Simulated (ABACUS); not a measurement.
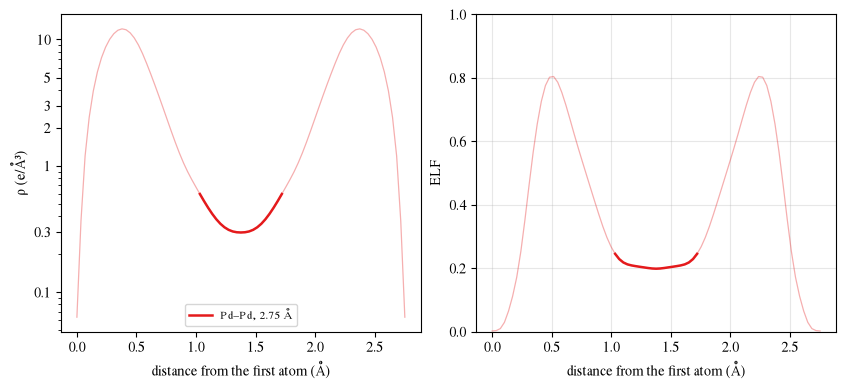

Figure. Pd. Valence electron density and ELF along straight lines between neighbouring atoms. Thin, pale parts lie inside the atomic spheres.

Space group Fm-3m.

These are results of ABACUS Kohn-Sham DFT of a periodic cell, PBE, PseudoDojo NC SR 0.4.1 PBE standard in ABACUS 3.10.1, not measurements.

In a pseudopotential calculation such maps are meaningful between the atoms, not at the nuclei.

Question: What can be read from the curves?

Answer: Pd–Pd (2.75 Å): ρ at the midpoint is about 0.3 e/Å³; the ELF is about 0.20 at the midpoint: no shared electron pair shows on this line.

The PBE single point behind this took 7 s of wall time on 4 MPI ranks of Intel Xeon at 2.8 GHz (Skylake/Cascade Lake). The command was `OMP_NUM_THREADS=1 mpirun -np 4 abacus > log`. The host was shared with other jobs, which can slow a run.
